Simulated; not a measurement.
**CH₃FSSi: molecular dynamics**

- system: CH₃FSSi, SMILES FC1[SiH2]S1
- method: RKS PBE/6-31G*

The geometry comes from this level: PBE0-D4/def2-TZVP.

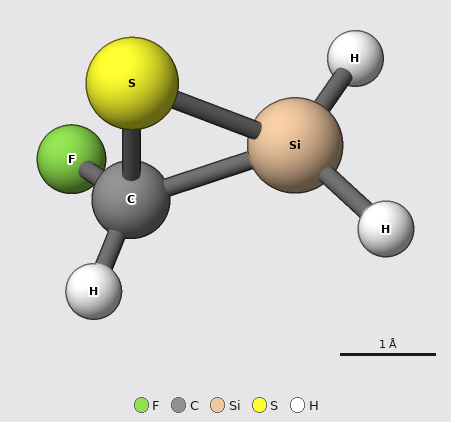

The input geometry (ball-and-stick view, seen at a tilt). Bond lengths as drawn: C–F 1.37 Å, C–H 1.09 Å, C–S 1.84 Å, C–Si 1.86 Å, H–Si 1.48 Å and S–Si 2.09 Å.

### Input
```yaml
crystal:
  periodic: [false, false, false]
  atoms:
    - {symbol: F, position_ang: [-1.909019, 0.103097, 0.435699]}
    - {symbol: C, position_ang: [-0.813138, 0.144105, -0.378074]}
    - {symbol: Si, position_ang: [0.883107, -0.025620, 0.355103]}
    - {symbol: S, position_ang: [-0.085407, -1.497257, -0.777921]}
    - {symbol: H, position_ang: [-1.031660, 0.735837, -1.262872]}
    - {symbol: H, position_ang: [0.977535, -0.211915, 1.817346]}
    - {symbol: H, position_ang: [2.039781, 0.683753, -0.234981]}
basis:
  gaussian: {orbitals: "6-31G*"}
hamiltonian: {xc: {name: PBE}}
md: {timestep: 0.5 fs, n_steps: 20, ensemble: nvt_langevin, temperature: 300, initial_velocities: maxwell_boltzmann, friction: 0.01, seed: 757}
```

Machine: 2 threads of Arm Neoverse V1, 23 GiB of memory available, shared host.

Launched with:
```bash
dft run in.yaml --threads 2 --pin off --events-out ev --progress --plain --max-ram 4352MiB
```

### The program's output
```
Functional definition: PBE
  name "PBE"
  cite "Perdew, Burke & Ernzerhof, Phys. Rev. Lett. 77, 3865 (1996) doi:10.1103/PhysRevLett.77.3865"
  parent pbe
  parameter kappa = 0.804
  parameter beta = 0.06672455060314922
  exchange = pbe_x(kappa = kappa, mu = beta*pi^2/3)
  correlation = pbe_c(beta = beta)
839 factors; their error is unknown
mean field evaluation 1: about -22498.8226 eV, gradient 3.2e1 eV
mean field evaluation 2: about -22493.7676 eV, gradient 5.3e1 eV
mean field evaluation 4: about -22501.3667 eV, gradient 2.7e0 eV
mean field evaluation 8: about -22501.3157 eV, gradient 2.1e-1 eV
mean field evaluation 16: about -22501.3158 eV, gradient 5.7e-5 eV
mean field -22501.31577633 eV, -826.9081028403 hartree, gradient 5.7e-5 eV, S^2 0.000000; 0 other end points of the search recorded, 0 dependent functions left out
the calculation of the forces begins
reference -22501.31580678 eV, -826.9081039595 hartree; 24, 24 occupied and 50, 50 virtual orbitals, 839 factors
md step     0: t =     0.00 fs  T =   257.1 K  F+E_penalty+E_count = -22501.31577633 eV  E_kin = 0.232668 eV  (26 SCF iters)
these checks for a lower state are left out or cut short: starts, cluster_reference, orbital_swaps, neighbouring_geometries, increment
839 factors; their error is unknown
mean field -22501.30712079 eV, -826.9077847554 hartree, gradient 1.1e-5 eV, S^2 0.000000; 0 other end points of the search recorded, 0 dependent functions left out
[... from here on the field's lines of each further geometry are left out, up to the last ...]
md step     1: t =     0.50 fs  T =   239.8 K  F+E_penalty+E_count = -22501.30712079 eV  E_kin = 0.217006 eV  (32 SCF iters)
md step     2: t =     1.00 fs  T =   235.0 K  F+E_penalty+E_count = -22501.29459509 eV  E_kin = 0.212662 eV  (31 SCF iters)
md step     3: t =     1.50 fs  T =   218.9 K  F+E_penalty+E_count = -22501.28084733 eV  E_kin = 0.198051 eV  (31 SCF iters)
md step     4: t =     2.00 fs  T =   201.6 K  F+E_penalty+E_count = -22501.26935487 eV  E_kin = 0.182402 eV  (31 SCF iters)
md step     5: t =     2.50 fs  T =   214.4 K  F+E_penalty+E_count = -22501.26219943 eV  E_kin = 0.193988 eV  (32 SCF iters)
md step     6: t =     3.00 fs  T =   187.8 K  F+E_penalty+E_count = -22501.25694099 eV  E_kin = 0.169930 eV  (31 SCF iters)
md step     7: t =     3.50 fs  T =   187.1 K  F+E_penalty+E_count = -22501.25252991 eV  E_kin = 0.169271 eV  (32 SCF iters)
md step     8: t =     4.00 fs  T =   197.8 K  F+E_penalty+E_count = -22501.24757583 eV  E_kin = 0.178952 eV  (31 SCF iters)
md step     9: t =     4.50 fs  T =   197.8 K  F+E_penalty+E_count = -22501.23970975 eV  E_kin = 0.179001 eV  (32 SCF iters)
md step    10: t =     5.00 fs  T =   188.3 K  F+E_penalty+E_count = -22501.22744570 eV  E_kin = 0.170385 eV  (31 SCF iters)
md step    11: t =     5.50 fs  T =   173.6 K  F+E_penalty+E_count = -22501.21057039 eV  E_kin = 0.157073 eV  (32 SCF iters)
md step    12: t =     6.00 fs  T =   150.8 K  F+E_penalty+E_count = -22501.19265772 eV  E_kin = 0.136485 eV  (32 SCF iters)
md step    13: t =     6.50 fs  T =   145.0 K  F+E_penalty+E_count = -22501.17875272 eV  E_kin = 0.131233 eV  (32 SCF iters)
md step    14: t =     7.00 fs  T =   134.5 K  F+E_penalty+E_count = -22501.17074169 eV  E_kin = 0.121659 eV  (31 SCF iters)
md step    15: t =     7.50 fs  T =   125.2 K  F+E_penalty+E_count = -22501.16968085 eV  E_kin = 0.113243 eV  (31 SCF iters)
md step    16: t =     8.00 fs  T =   127.9 K  F+E_penalty+E_count = -22501.17425019 eV  E_kin = 0.115691 eV  (29 SCF iters)
md step    17: t =     8.50 fs  T =   144.5 K  F+E_penalty+E_count = -22501.18294375 eV  E_kin = 0.130718 eV  (32 SCF iters)
md step    18: t =     9.00 fs  T =   172.4 K  F+E_penalty+E_count = -22501.19420710 eV  E_kin = 0.155963 eV  (31 SCF iters)
md step    19: t =     9.50 fs  T =   188.7 K  F+E_penalty+E_count = -22501.20400585 eV  E_kin = 0.170767 eV  (31 SCF iters)
the calculation of the forces begins
reference -22501.21012995 eV, -826.9042204076 hartree; 24, 24 occupied and 50, 50 virtual orbitals, 839 factors
839 factors; their error is unknown
mean field evaluation 192: about -22501.2101 eV, gradient 8.7e-5 eV
mean field -22501.21009920 eV, -826.9042192778 hartree, gradient 1.3e-5 eV, S^2 0.000000; 1 other end points of the search recorded, 0 dependent functions left out
the calculation of the forces begins
reference -22501.21012995 eV, -826.9042204076 hartree; 24, 24 occupied and 50, 50 virtual orbitals, 839 factors
md step    20: t =    10.00 fs  T =   212.2 K  F+E_penalty+E_count = -22501.21009920 eV  E_kin = 0.192003 eV  (28 SCF iters)
```

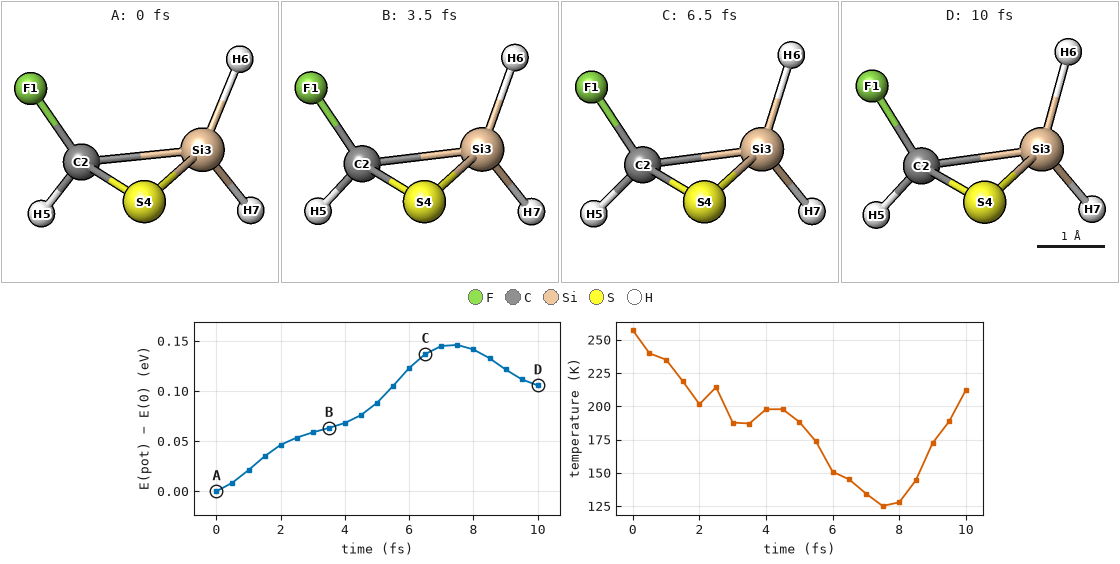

Frames of the molecular dynamics (ball-and-stick, seen at a tilt) above the curves, on which the letters mark them. The trajectory kept here has 21 frames over 10 fs. The temperature starts at 257 K, ranges from 125 to 257 K and averages 160 K over the second half. The potential energy ends 0.106 eV above its first value. After an unweighted best fit of the last frame on the first, the root-mean-square displacement is 0.08 Å, and H6 has moved furthest (0.14 Å).

```
Total energy: -22501.21012995 eV, -826.9042204076 hartree
Atom 0 at    -1.898918     0.110345     0.482119 Å, force     0.532954    -0.219611    -0.553715 eV/Å
Atom 1 at    -0.804750     0.112753    -0.430426 Å, force    -1.396536     1.121046     0.669157 eV/Å
Atom 2 at     0.867609    -0.007012     0.369787 Å, force     0.020973     0.215351     1.060199 eV/Å
Atom 3 at    -0.058229    -1.474158    -0.789723 Å, force    -0.014277    -1.416241    -0.648302 eV/Å
Atom 4 at    -1.113027     0.713809    -1.298498 Å, force     0.222705    -0.045655    -0.009094 eV/Å
Atom 5 at     0.756210    -0.260897     1.873286 Å, force     0.335478     0.262149    -0.573379 eV/Å
Atom 6 at     2.041668     0.699411    -0.189864 Å, force     0.298702     0.082961     0.055133 eV/Å
Dipole moment:     0.360005     0.276783    -0.030205 e Å
```

### Trajectory as extended XYZ (Å, eV, eV/Å), 21 frames, from step=0 to step=20
```
7
Properties=species:S:1:pos:R:3:forces:R:3 step=0 time_fs=0.0 energy=-22501.31578 temperature=257.1
F    -1.9090    0.1031    0.4357   -0.4515   0.0190   0.3892
C    -0.8131    0.1441   -0.3781   -0.1290   0.2139  -0.0643
Si    0.8831   -0.0256    0.3551    0.3305   0.2426   0.2726
S    -0.0854   -1.4973   -0.7779    0.0246  -0.8151  -0.4101
H    -1.0317    0.7358   -1.2629   -0.0531   0.2533  -0.3543
H     0.9775   -0.2119    1.8173    0.0174  -0.0350   0.2853
H     2.0398    0.6838   -0.2350    0.2611   0.1212  -0.1185
7
Properties=species:S:1:pos:R:3:forces:R:3 step=1 time_fs=0.5 energy=-22501.30712 temperature=239.8
F    -1.9085    0.1029    0.4381   -0.3798  -0.0105   0.3603
C    -0.8118    0.1410   -0.3817   -0.2068   0.0880   0.2941
Si    0.8815   -0.0254    0.3555    0.3953   0.2931   0.2186
S    -0.0842   -1.4957   -0.7786    0.0177  -0.8777  -0.4471
H    -1.0402    0.7294   -1.2535   -0.0818   0.4436  -0.6733
H     0.9634   -0.2187    1.8154    0.0383  -0.0250   0.3241
H     2.0410    0.6855   -0.2357    0.2171   0.0885  -0.0766
7
Properties=species:S:1:pos:R:3:forces:R:3 step=2 time_fs=1.0 energy=-22501.29459 temperature=235.0
F    -1.9081    0.1029    0.4405   -0.3085  -0.0406   0.3339
C    -0.8103    0.1382   -0.3850   -0.2932  -0.0147   0.6083
Si    0.8798   -0.0253    0.3560    0.4780   0.3532   0.1683
S    -0.0830   -1.4939   -0.7791    0.0102  -0.9443  -0.4846
H    -1.0495    0.7234   -1.2455   -0.1048   0.6119  -0.9522
H     0.9499   -0.2254    1.8137    0.0576  -0.0144   0.3552
H     2.0428    0.6877   -0.2368    0.1607   0.0488  -0.0288
7
Properties=species:S:1:pos:R:3:forces:R:3 step=3 time_fs=1.5 energy=-22501.28085 temperature=218.9
F    -1.9078    0.1027    0.4429   -0.2344  -0.0715   0.3100
C    -0.8086    0.1355   -0.3881   -0.4030  -0.0685   0.8451
Si    0.8781   -0.0250    0.3566    0.5667   0.4159   0.1153
S    -0.0819   -1.4923   -0.7796    0.0050  -1.0075  -0.5200
H    -1.0604    0.7185   -1.2393   -0.1077   0.7304  -1.1560
H     0.9366   -0.2319    1.8123    0.0764  -0.0036   0.3832
H     2.0451    0.6903   -0.2382    0.0971   0.0049   0.0225
7
Properties=species:S:1:pos:R:3:forces:R:3 step=4 time_fs=2.0 energy=-22501.26936 temperature=201.6
F    -1.9075    0.1027    0.4453   -0.1588  -0.1019   0.2837
C    -0.8067    0.1329   -0.3910   -0.5411  -0.0516   0.9749
Si    0.8767   -0.0245    0.3573    0.6452   0.4653   0.0852
S    -0.0808   -1.4907   -0.7802    0.0029  -1.0632  -0.5515
H    -1.0715    0.7159   -1.2353   -0.0844   0.7757  -1.2510
H     0.9240   -0.2386    1.8120    0.0942   0.0099   0.3892
H     2.0467    0.6933   -0.2396    0.0420  -0.0342   0.0695
7
Properties=species:S:1:pos:R:3:forces:R:3 step=5 time_fs=2.5 energy=-22501.26220 temperature=214.4
F    -1.9071    0.1029    0.4477   -0.0879  -0.1317   0.2555
C    -0.8049    0.1303   -0.3939   -0.7084   0.0555   0.9743
Si    0.8753   -0.0235    0.3580    0.7156   0.5042   0.0753
S    -0.0796   -1.4890   -0.7808    0.0016  -1.1160  -0.5805
H    -1.0827    0.7159   -1.2344   -0.0255   0.7304  -1.2138
H     0.9118   -0.2450    1.8126    0.1113   0.0263   0.3760
H     2.0481    0.6961   -0.2410   -0.0067  -0.0687   0.1132
7
Properties=species:S:1:pos:R:3:forces:R:3 step=6 time_fs=3.0 energy=-22501.25694 temperature=187.8
F    -1.9067    0.1030    0.4499   -0.0250  -0.1602   0.2292
C    -0.8032    0.1275   -0.3965   -0.8880   0.2191   0.8905
Si    0.8741   -0.0223    0.3589    0.7813   0.5399   0.0731
S    -0.0783   -1.4874   -0.7812    0.0033  -1.1705  -0.6062
H    -1.0936    0.7167   -1.2357    0.0564   0.6311  -1.0953
H     0.8999   -0.2509    1.8139    0.1287   0.0440   0.3512
H     2.0498    0.6991   -0.2429   -0.0566  -0.1034   0.1576
7
Properties=species:S:1:pos:R:3:forces:R:3 step=7 time_fs=3.5 energy=-22501.25253 temperature=187.1
F    -1.9063    0.1030    0.4520    0.0362  -0.1861   0.2003
C    -0.8014    0.1246   -0.3986   -1.0899   0.4298   0.7336
Si    0.8730   -0.0211    0.3598    0.8420   0.5673   0.0941
S    -0.0769   -1.4859   -0.7817    0.0071  -1.2254  -0.6300
H    -1.1033    0.7187   -1.2388    0.1576   0.4854  -0.9076
H     0.8881   -0.2562    1.8159    0.1460   0.0621   0.3141
H     2.0511    0.7023   -0.2437   -0.0990  -0.1333   0.1955
7
Properties=species:S:1:pos:R:3:forces:R:3 step=8 time_fs=4.0 energy=-22501.24758 temperature=197.8
F    -1.9061    0.1029    0.4541    0.1038  -0.2086   0.1615
C    -0.7994    0.1217   -0.4005   -1.3249   0.6876   0.5057
Si    0.8719   -0.0199    0.3607    0.9034   0.5906   0.1237
S    -0.0755   -1.4844   -0.7823    0.0130  -1.2785  -0.6500
H    -1.1128    0.7217   -1.2446    0.2815   0.2907  -0.6447
H     0.8762   -0.2609    1.8181    0.1627   0.0795   0.2750
H     2.0528    0.7056   -0.2432   -0.1394  -0.1613   0.2288
7
Properties=species:S:1:pos:R:3:forces:R:3 step=9 time_fs=4.5 energy=-22501.23971 temperature=197.8
F    -1.9059    0.1028    0.4564    0.1743  -0.2277   0.1148
C    -0.7974    0.1189   -0.4024   -1.5750   0.9723   0.2351
Si    0.8709   -0.0187    0.3618    0.9538   0.6088   0.1596
S    -0.0741   -1.4832   -0.7828    0.0218  -1.3275  -0.6653
H    -1.1223    0.7255   -1.2528    0.4213   0.0645  -0.3319
H     0.8639   -0.2647    1.8208    0.1798   0.0969   0.2292
H     2.0545    0.7090   -0.2421   -0.1760  -0.1874   0.2585
7
Properties=species:S:1:pos:R:3:forces:R:3 step=10 time_fs=5.0 energy=-22501.22745 temperature=188.3
F    -1.9056    0.1028    0.4587    0.2386  -0.2449   0.0684
C    -0.7958    0.1162   -0.4041   -1.8154   1.2618  -0.0482
Si    0.8700   -0.0176    0.3627    0.9770   0.6148   0.2241
S    -0.0729   -1.4819   -0.7833    0.0302  -1.3748  -0.6795
H    -1.1319    0.7299   -1.2624    0.5661  -0.1706  -0.0052
H     0.8512   -0.2677    1.8246    0.1975   0.1161   0.1641
H     2.0554    0.7119   -0.2396   -0.1940  -0.2023   0.2763
7
Properties=species:S:1:pos:R:3:forces:R:3 step=11 time_fs=5.5 energy=-22501.21057 temperature=173.6
F    -1.9053    0.1030    0.4608    0.2964  -0.2595   0.0208
C    -0.7946    0.1138   -0.4060   -2.0267   1.5273  -0.3036
Si    0.8693   -0.0165    0.3635    0.9770   0.6136   0.2982
S    -0.0717   -1.4805   -0.7838    0.0365  -1.4243  -0.6940
H    -1.1408    0.7342   -1.2729    0.6979  -0.3853   0.2973
H     0.8387   -0.2697    1.8285    0.2152   0.1348   0.0969
H     2.0557    0.7135   -0.2366   -0.1963  -0.2066   0.2845
7
Properties=species:S:1:pos:R:3:forces:R:3 step=12 time_fs=6.0 energy=-22501.19266 temperature=150.8
F    -1.9049    0.1034    0.4630    0.3481  -0.2688  -0.0322
C    -0.7938    0.1119   -0.4081   -2.1863   1.7342  -0.4919
Si    0.8687   -0.0154    0.3642    0.9564   0.6032   0.3819
S    -0.0705   -1.4792   -0.7842    0.0410  -1.4696  -0.7059
H    -1.1475    0.7372   -1.2830    0.7948  -0.5505   0.5401
H     0.8267   -0.2715    1.8329    0.2331   0.1548   0.0210
H     2.0556    0.7142   -0.2337   -0.1871  -0.2032   0.2870
7
Properties=species:S:1:pos:R:3:forces:R:3 step=13 time_fs=6.5 energy=-22501.17875 temperature=145.0
F    -1.9044    0.1040    0.4653    0.3938  -0.2748  -0.0910
C    -0.7937    0.1103   -0.4105   -2.2756   1.8675  -0.5915
Si    0.8684   -0.0143    0.3649    0.8994   0.5767   0.4776
S    -0.0691   -1.4780   -0.7848    0.0441  -1.5028  -0.7114
H    -1.1516    0.7382   -1.2918    0.8477  -0.6543   0.7055
H     0.8160   -0.2734    1.8381    0.2500   0.1766  -0.0683
H     2.0545    0.7144   -0.2301   -0.1594  -0.1889   0.2792
7
Properties=species:S:1:pos:R:3:forces:R:3 step=14 time_fs=7.0 energy=-22501.17074 temperature=134.5
F    -1.9039    0.1048    0.4678    0.4363  -0.2767  -0.1555
C    -0.7940    0.1093   -0.4130   -2.3030   1.9306  -0.6087
Si    0.8683   -0.0131    0.3655    0.8091   0.5346   0.5811
S    -0.0677   -1.4769   -0.7854    0.0449  -1.5231  -0.7121
H    -1.1530    0.7374   -1.2987    0.8588  -0.7017   0.7970
H     0.8059   -0.2749    1.8437    0.2669   0.1993  -0.1630
H     2.0527    0.7139   -0.2260   -0.1131  -0.1629   0.2612
7
Properties=species:S:1:pos:R:3:forces:R:3 step=15 time_fs=7.5 energy=-22501.16968 temperature=125.2
F    -1.9035    0.1056    0.4701    0.4721  -0.2731  -0.2231
C    -0.7948    0.1088   -0.4157   -2.2696   1.9243  -0.5538
Si    0.8683   -0.0119    0.3661    0.6983   0.4820   0.6884
S    -0.0662   -1.4762   -0.7861    0.0436  -1.5287  -0.7073
H    -1.1510    0.7350   -1.3036    0.8267  -0.6956   0.8185
H     0.7959   -0.2757    1.8496    0.2844   0.2215  -0.2607
H     2.0502    0.7130   -0.2218   -0.0555  -0.1303   0.2379
7
Properties=species:S:1:pos:R:3:forces:R:3 step=16 time_fs=8.0 energy=-22501.17425 temperature=127.9
F    -1.9029    0.1065    0.4724    0.4978  -0.2673  -0.2887
C    -0.7960    0.1087   -0.4184   -2.1813   1.8644  -0.4315
Si    0.8683   -0.0108    0.3667    0.5683   0.4221   0.7954
S    -0.0647   -1.4756   -0.7868    0.0395  -1.5257  -0.7004
H    -1.1465    0.7317   -1.3060    0.7598  -0.6449   0.7727
H     0.7869   -0.2755    1.8555    0.3002   0.2405  -0.3535
H     2.0471    0.7115   -0.2170    0.0158  -0.0891   0.2060
7
Properties=species:S:1:pos:R:3:forces:R:3 step=17 time_fs=8.5 energy=-22501.18294 temperature=144.5
F    -1.9022    0.1073    0.4747    0.5176  -0.2584  -0.3551
C    -0.7976    0.1091   -0.4214   -2.0470   1.7489  -0.2394
Si    0.8682   -0.0098    0.3672    0.4307   0.3627   0.8869
S    -0.0633   -1.4751   -0.7876    0.0312  -1.5129  -0.6923
H    -1.1401    0.7280   -1.3062    0.6616  -0.5505   0.6592
H     0.7785   -0.2738    1.8606    0.3131   0.2535  -0.4281
H     2.0444    0.7090   -0.2115    0.0929  -0.0433   0.1688
7
Properties=species:S:1:pos:R:3:forces:R:3 step=18 time_fs=9.0 energy=-22501.19421 temperature=172.4
F    -1.9013    0.1082    0.4770    0.5315  -0.2461  -0.4233
C    -0.7995    0.1102   -0.4245   -1.8633   1.5707   0.0256
Si    0.8681   -0.0088    0.3679    0.2928   0.3088   0.9540
S    -0.0617   -1.4747   -0.7884    0.0193  -1.4856  -0.6795
H    -1.1319    0.7234   -1.3044    0.5315  -0.4084   0.4758
H     0.7706   -0.2706    1.8650    0.3232   0.2606  -0.4848
H     2.0425    0.7063   -0.2055    0.1650  -0.0002   0.1323
7
Properties=species:S:1:pos:R:3:forces:R:3 step=19 time_fs=9.5 energy=-22501.20401 temperature=188.7
F    -1.9001    0.1093    0.4796    0.5361  -0.2326  -0.4898
C    -0.8019    0.1115   -0.4275   -1.6420   1.3557   0.3339
Si    0.8679   -0.0079    0.3688    0.1540   0.2582   1.0125
S    -0.0600   -1.4744   -0.7891    0.0043  -1.4527  -0.6642
H    -1.1226    0.7184   -1.3017    0.3814  -0.2353   0.2477
H     0.7633   -0.2662    1.8693    0.3305   0.2635  -0.5335
H     2.0414    0.7031   -0.1983    0.2357   0.0432   0.0934
7
Properties=species:S:1:pos:R:3:forces:R:3 step=20 time_fs=10.0 energy=-22501.21010 temperature=212.2
F    -1.8989    0.1103    0.4821    0.5330  -0.2196  -0.5537
C    -0.8047    0.1128   -0.4304   -1.3965   1.1210   0.6692
Si    0.8676   -0.0070    0.3698    0.0210   0.2154   1.0602
S    -0.0582   -1.4742   -0.7897   -0.0143  -1.4162  -0.6483
H    -1.1130    0.7138   -1.2985    0.2227  -0.0457  -0.0091
H     0.7562   -0.2609    1.8733    0.3355   0.2621  -0.5734
H     2.0417    0.6994   -0.1899    0.2987   0.0830   0.0551
```

### Results in brief

```csv
quantity,value
outcome,finished
mean temperature over the second half,160 K
trajectory,"20 steps, 10 fs"
ensemble,nvt_langevin
temperature in the input,300 K
time step,0.5 fs
potential energy (last step),−22501.2101 eV
SCF solution under orbital rotations (last step),stable
largest force (length of the vector) (last step),1.912 eV/Å
dipole moment (last step),2.19 D
wall time,26 s (CPU time 50 s)
peak memory,0.36 GiB
```

### Remarks

So short a trajectory is not equilibrated. The logged temperature at the start can lie below the typed one, since it is counted over all degrees of freedom. The temperature stays far from the 300 K of the thermostat over the second half: the run isn't equilibrated.
